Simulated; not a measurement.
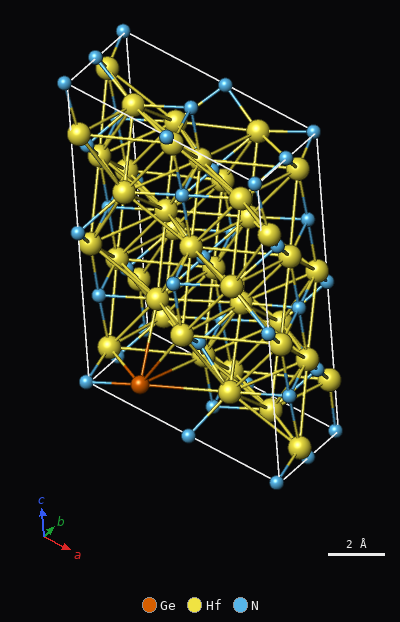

The input geometry (ball-and-stick view of the cell of the calculation, seen slightly off an axis). An atom can appear more than once, as a periodic image.

Hf$_{31}$GeN$_{16}$: single-point calculation (part 1 of 2)

System: Hf$_{31}$GeN$_{16}$ (defect cell, 48 atoms in the cell).
Method: DFT PBE, scalar-relativistic, plane waves, PAW, spin-polarised.

The structure derives from a Materials Project entry.

What the program printed
```
Warning: checkpoint.read: spin seed differs: saved 89ecd4b1b603…, current 083a080d8c0e…; the loaded state replaces the seed-built initial guess (but the starting_ns of a DFT+U solve that opens without the state's occupation matrices), so the run may converge into the producing seed's basin, or, where the symmetry group that follows from this deck's starting moments and starting_ns does not hold the saved magnetisation, lose that magnetisation at its first build. Where atoms have moved since the state was saved, this difference can also decide whether moments are moved with them. A self-consistent run of this deck without the state starts from its starting moments and, under a DFT+U term, its starting_ns
scf.n_extra_bands = 18 over 450 filled bands (N_el = 900.0): the run solves 468 bands
Engine: dft, aarch64-unknown-linux-gnu
Pseudopotentials: kind: paw
Pseudopotential: Ge, paw, valence charge 14, recommended cutoff 420 eV (normal), Ge.paw
Pseudopotential: Hf, paw, valence charge 26, recommended cutoff 420 eV (normal), Hf.paw
Pseudopotential: N, paw, valence charge 5, recommended cutoff 420 eV (normal), N.paw
Functional definition: PBE
  parameter kappa = 0.804
  parameter beta = 0.06672455060314922
  exchange = pbe_x(kappa = kappa, mu = beta*pi^2/3)
  correlation = pbe_c(beta = beta)
Crystal: 48 atoms, lattice volume = 732.177 Å³
Basis set: ecut = 420 eV, 14327 PW (Γ), exchange–correlation on 120×120×180 points (8 copies of the dense FFT grid, shifted against one another)
Bands: 468, of which v1, the nominal top of the filled ones, is band 450 counted from 1 (449 counted from 0)
Symmetry: 1 space group operations
Space group: P1 (ITA 1), of the structure as read, at distance tolerance 9.0e-5 Å
k-points: 8
Non-local potential: Ge, projectors of the file, l = 0: 2, l = 1: 2, l = 2: 3, l = 3: 1
Non-local potential: Hf, projectors of the file, l = 0: 3, l = 1: 2, l = 2: 2, l = 3: 3
Non-local potential: N, projectors of the file, l = 0: 2, l = 1: 2, l = 2: 1
PAW form: soft (Blöchl's): semilocal exchange-correlation on the pseudo side does not see the compensation charge
PAW one-centre angular grid: Ge, 590 points (default); XC on 64 Gauss nodes
PAW one-centre angular grid: Hf, 590 points (default); XC on 64 Gauss nodes
PAW one-centre angular grid: N, 110 points (default); XC on 64 Gauss nodes
Initial density: read from a saved state, or passed on in memory by an earlier SCF of this step, an earlier step, the calling program or the single point that the run made first
Stability of the state it starts from, as read at its close in the collinear treatment: not read negative (Ritz values of 1 − χ₀K, real part plus size of imaginary part, from 1.3 to 1.4, by its mixing steps under no symmetry); its run was given moments
Initial wavefunctions: pseudopotential atomic-orbital guess
Functional: x = pbe(κ = 0.804, μ = 0.2195149727645171), c = pbe(β = 0.06672455060314922)
iter 1 solved again at ethr=4.65e-8 eV; its pass at ethr=3.10e-3 eV (dr2=4.18e-4 eV) is discarded
SCF iter   1: F=—  HF=-497855.361424 eV  |F-HF|=—  |Δ(HF+E_count)|=         —  Δρ=1.55e-6 (↑1.52e-6 ↓1.55e-6)  dr2=7.56e-8  dr2_m=4.17e-11  M=0.000 μB ∫|m|=0.000 μB  β_m=0.30  ethr=4.65e-8  ⟨swp⟩=4.2  Hψ=54637  notcnv=0
preconditioner: auto → Resta (q_TF=auto, 2.824 Å⁻¹)  ε∞=7.8  [insulator: Δε(μ)=0.072 eV  Ē_g=15.277 eV  σ=0.050 eV  W_gap=0.53  n_scr=284 (ndim 8)  ℏωp=39.7 eV  f_vac=0.000  D(μ)=17.59/eV (n_scr^D=114)  ε∞_Penn≈7.8]
spin=Collinear: Resta preconditioning applied to the charge; magnetization (m = ρ↑ − ρ↓) channel mixes plain (no charge-response kernel on spin).
SCF iter   2: F=—  HF=-497855.361484 eV  |F-HF|=—  |Δ(HF+E_count)|=   5.99e-5  Δρ=9.65e-7 (↑9.49e-7 ↓9.65e-7)  dr2=2.85e-8  dr2_m=3.10e-11  M=0.000 μB ∫|m|=0.000 μB  β_m=0.39  ethr=8.40e-12  ⟨swp⟩=10.2  Hψ=42181  notcnv=0
SCF iter   3: F=-497855.361484 eV  HF=-497855.361484 eV  |F-HF|=2.97e-9  |Δ(HF+E_count)|=   3.90e-9  Δρ=5.39e-7 (↑5.39e-7 ↓5.38e-7)  dr2=9.39e-9  dr2_m=1.57e-11  M=0.000 μB ∫|m|=0.000 μB  ethr=3.17e-12  ⟨swp⟩=1.0  Hψ=22248  notcnv=0
SCF 1 converged in 3 iterations: F = -497855.361484 eV  dr2 = 9.39e-9
  greatest PAW one-centre occupation: 0.998 electrons in one spin orbital (limit 2), on the Ge atom at site 0 (counted from 0), in its partial waves of l = 2
NSCF: frozen V_eff on 8 k-points
SCF converged after 3 iterations
Magnetization: 0.0000 μB (450.0000 up, 450.0000 down)
Absolute magnetization: 0.0000 μB (∫|ρ↑−ρ↓|, with the PAW one-centre terms)
Spin contamination: 0.0000 ħ² per cell (⟨S²⟩ above its minimum at these occupations)
Per-site moments (μB) at R_I (Å): [(-1.9925180560132597e-7, 0.8722266984714466), (3.043001712768202e-7, 0.923298608287501), (-4.5341462884955556e-7, 0.9178993631757029), (-8.075479050583475e-8, 0.9096581534014446), (3.506760641566719e-7, 0.9219981730799106), (-9.059093617712223e-8, 0.9190949845052181), (3.6159334421950065e-8, 0.9137209191483103), (7.469561869768995e-8, 0.9115376407018116), (2.552263306595051e-7, 0.9146625689467952), (5.799552860196117e-9, 0.9181870198660795), (7.43472600434994e-8, 0.9181580998940527), (1.1259650499892477e-6, 0.898808987749815), (2.5384998862556684e-7, 0.8708547714652578), (-2.0143576415481943e-7, 0.914836305072916), (-2.4617398342087546e-7, 0.9147442558607854), (5.219462064368721e-7, 0.8671877656228004), (-3.79758852875915e-8, 0.9215336153276016), (-8.081339797588644e-8, 0.9144474431466711), (1.009841712845709e-7, 0.912302320217746), (-3.399989037240524e-8, 0.9177699220565017), (-1.4864693010373225e-8, 0.9256793137121626), (6.46552742488702e-8, 0.9138912845378732), (1.2013797528834463e-7, 0.9186859212414239), (-2.7862953515478543e-7, 0.9179647757275887), (7.042974770748476e-7, 0.9151323644761765), (1.722321435290979e-7, 0.9164502710333515), (6.107604674098698e-7, 0.9117169430884664), (1.674736915764482e-7, 0.9193062093863821), (1.677113931964284e-7, 0.9167388099699446), (-1.7923280058868987e-7, 0.9193931074276462), (2.0080657852121173e-7, 0.9201813406705682), (3.4466296240306954e-7, 0.9118830576751904), (-4.4748998770293173e-7, 0.8722266984714466), (-9.56103036756981e-8, 0.923298608287501), (1.2886654386429733e-7, 0.914836305072916), (7.721674629232318e-9, 0.9096581534014446), (-6.315986800121193e-8, 0.9198664970578091), (-1.2550629557210527e-7, 0.9146625689467952), (-1.3797199812276052e-8, 0.9181870198660795), (-7.684638581295778e-8, 0.9179647757275887), (-7.167419992251388e-8, 0.9115376407018116), (-7.203231673788345e-8, 0.9144474431466711), (-5.1221615244324715e-8, 0.9164502710333515), (-4.332666722873816e-7, 0.8671877656228004), (-6.104297210881977e-7, 0.8708547714652578), (-1.1151617898832632e-7, 0.9137209191483103), (-2.5058581161327505e-8, 0.9127071198118749), (1.4172014078222608e-8, 0.9051045953080944)]
Free energy (F): -497855.361484 eV
Harris-Foulkes:  -497855.361484 eV  (|F-HF|=2.97e-9)
Internal energy: -497855.339497 eV  (E = F + TS)
E sigma→0 (E₀):  -497855.350490 eV
Entropy (-TS):   -0.021987 eV (-0.458 meV/atom)
Fermi energy:    20.734889 eV
--- Per-component energies (eV) ---
  E_band       = 2833.234653
  E_kinetic    = 15382.526237
  E_local      = -158080.120499  (includes V_loc(G=0)·N_el)
  E_nonlocal   = -37421.848192
  E_hartree    = 74517.195791
  E_xc         = -10361.869137
  E_vxc        = -9573.879801  (∫ρ·V_xc dr)
  E_paw        = -218811.882210  (= ΣΔE_a)
  E_vpaw       = 43492.178112  (= ΣTr[D̂ρ^β])
  E_aug_tail   = 0.001803  (compensation charges beyond the density's cutoff)
  E_ewald      = -163079.343291
  E_smearing   = -0.021987  (= −TS)
  E_closure    = -0.000000  (closes the sum)
  Σ components = -497855.361484   (vs F -497855.361484, Δ=0.00e0)
--- Forces (eV/Å), atoms counted from 1 ---
  atom   1  Ge    -0.04282193    -0.03339478     0.01337019
  atom   2  Hf    -0.00525083    -0.00368573     0.01492329
  atom   3  Hf     0.01977532     0.00515234    -0.00295562
  atom   4  Hf     0.00596648     0.01017987    -0.00364258
  atom   5  Hf     0.01026844     0.00331742    -0.02204507
  atom   6  Hf     0.00354103     0.01853612     0.00119670
  atom   7  Hf    -0.00184824     0.00559357    -0.00320052
  atom   8  Hf    -0.01354622     0.01097816    -0.00081441
  atom   9  Hf     0.00400698    -0.00447319     0.01914035
  atom  10  Hf    -0.00087162    -0.01405569     0.00552263
  atom  11  Hf    -0.01410141     0.00128904    -0.00428649
  atom  12  Hf     0.02475193    -0.01607958    -0.01203173
  atom  13  Hf    -0.03116287     0.00280847    -0.00487104
  atom  14  Hf     0.00005597    -0.00096324    -0.00141345
  atom  15  Hf     0.01333796    -0.00728891     0.00202316
  atom  16  Hf    -0.04507821    -0.01076018     0.01146333
  atom  17  Hf    -0.00044412    -0.01038046    -0.01149094
  atom  18  Hf    -0.01517778    -0.00036524    -0.02083850
  atom  19  Hf    -0.00120613     0.00199753     0.00221640
  atom  20  Hf    -0.01025083     0.00738377     0.00098154
  atom  21  Hf    -0.00598234    -0.00488343     0.02287893
  atom  22  Hf     0.00350695     0.00462847    -0.00383201
  atom  23  Hf     0.00544325     0.01323163    -0.01134705
  atom  24  Hf    -0.00135471     0.00197770    -0.00062108
  atom  25  Hf     0.00334672    -0.00250350    -0.01074409
  atom  26  Hf     0.01300213    -0.00353847    -0.03005370
  atom  27  Hf    -0.01000194    -0.00749919    -0.01637143
  atom  28  Hf     0.02573024    -0.00683946     0.03454418
  atom  29  Hf    -0.00404853    -0.00460677     0.02531838
  atom  30  Hf    -0.00981892    -0.01980484     0.01158486
  atom  31  Hf     0.00469683    -0.01717127     0.00026217
  atom  32  Hf     0.00457074     0.01850571     0.00798222
  atom  33  N      0.02087143     0.01697725    -0.01453015
  atom  34  N      0.00209064    -0.00118790    -0.00600506
  atom  35  N     -0.00286996     0.00310461     0.00003555
  atom  36  N      0.00305035    -0.00467968    -0.00010415
  atom  37  N      0.00674347     0.00580025     0.00864215
  atom  38  N      0.00584998     0.01166157    -0.00057177
  atom  39  N     -0.00330706     0.00783554     0.00221708
  atom  40  N     -0.00391211     0.00885251     0.00400408
  atom  41  N      0.00316093    -0.00199114    -0.00125172
  atom  42  N      0.00792412    -0.00585073     0.00769091
  atom  43  N     -0.00546513     0.00350723    -0.00349008
  atom  44  N      0.02204583     0.00395067    -0.03098325
  atom  45  N      0.02037602     0.01057049     0.00566249
  atom  46  N      0.00988325    -0.00541718    -0.00279002
  atom  47  N     -0.00740007     0.00102592     0.00781011
  atom  48  N     -0.00807125     0.00857004     0.01082198
  max |Σ_I F_I| component: 1.53e-5 eV/Å
--- Band table (eV; the first three rows and the last of 16) ---
  k-point 0 ↑: bands = ["-40.9946", "-40.9727", "-40.9657", "-40.9553", "-40.9515", "-40.9354", "-40.9220", "-40.9150", "-40.9103", "-40.9040", ... 258 levels left out ..., "9.1882", "9.1891", "9.1892", "9.1901", "9.1908", "9.1917", "9.1922", "9.1930", "9.1936", "9.1946", "9.1950", "9.1957", "9.1958", "9.1974", "9.1977", "9.1980", "9.1990", "9.1993", "9.1999", "9.2012", "9.2018", "9.2024", "9.2036", "9.2037", "9.2052", "9.2054", "9.2063", "9.2067", "9.2076",
      "9.2091", "9.2098", "9.2107", "9.2116", "9.2126", "9.2148", "9.2154", "9.2159", "9.2170", "9.2180", "9.2190", "9.2207", "9.2224", "9.2233", "9.2249", "9.2254", "9.2271", "9.2275", "9.2290", "9.2306", "9.2326", "9.2337", "9.2351", "9.2392", "9.2404", "9.2411", "9.2437", "9.2464", "9.2481", "9.2494", "9.2510", "9.2558", "9.2570", "9.2600", "9.2649", "9.2660", "9.2681", "9.2700", "9.2719", "9.2741",
      "9.2754", "9.2764", "9.2783", "9.2789", "9.2811", "9.2818", "9.2842", "9.2885", "9.2906", "9.2925", "9.2928", "9.2975", "9.3032", "9.3070", "9.3106", "9.3143", "9.3154", "9.3225", "9.3448", "9.3487", "9.3527", "9.3572", "9.3619", "9.3724", "9.3794", "11.7088", "13.8728", "13.9369", "14.0140", "14.0432", "14.1145", "14.2289", "14.2800", "14.3303", "14.3851", "14.5717", "14.7047", "14.7344", "14.7589", "14.8237",
      "14.8394", "15.1423", "15.3002", "15.3689", "15.3946", "15.4259", "15.4547", "15.4791", "15.5547", "15.7204", "15.7610", "15.8536", "15.9454", "15.9840", "16.0328", "16.0707", "16.1102", "16.1407", "16.2081", "16.2371", "16.2637", "16.2861", "16.3108", "16.3354", "16.3632", "16.3881", "16.4555", "16.7395", "16.7970", "16.8756", "16.8885", "16.9132", "16.9407", "17.3248", "17.5063", "17.6920", "18.1090", "18.2662", "18.6471", "18.6909",
      "18.7288", "18.7747", "18.8256", "18.8844", "18.9603", "19.0455", "19.1292", "19.1933", "19.2715", "19.3681", "19.4156", "19.4478", "19.4876", "19.5801", "19.6097", "19.6624", "19.7202", "19.7283", "19.7723", "19.7930", "19.8064", "19.8693", "19.9309", "19.9474", "19.9594", "20.0894", "20.1317", "20.3779", "20.4971", "20.5573", "20.6280", "20.6768", "20.9072", "21.0309", "21.1229", "21.1932", "21.2433", "21.3489", "21.3834", "21.4684",
      "21.6112", "21.6692", "21.6798", "21.8397", "21.8796", "21.9274", "22.0123", "22.0810", "22.1599", "22.1737", "22.3532"]
```

Run time: the run behind this (48 atoms in its input, 3 SCF iterations) needed 35 min (wall time) on 8 threads of Arm Neoverse N1, with a peak memory of 14 GiB. The command was `dft run input.yaml --threads 8 --pin off --max-ram 16384MiB --backend cpu --events-out ev --progress --plain --runs-dir out`. The host was shared, and the program was a development build.
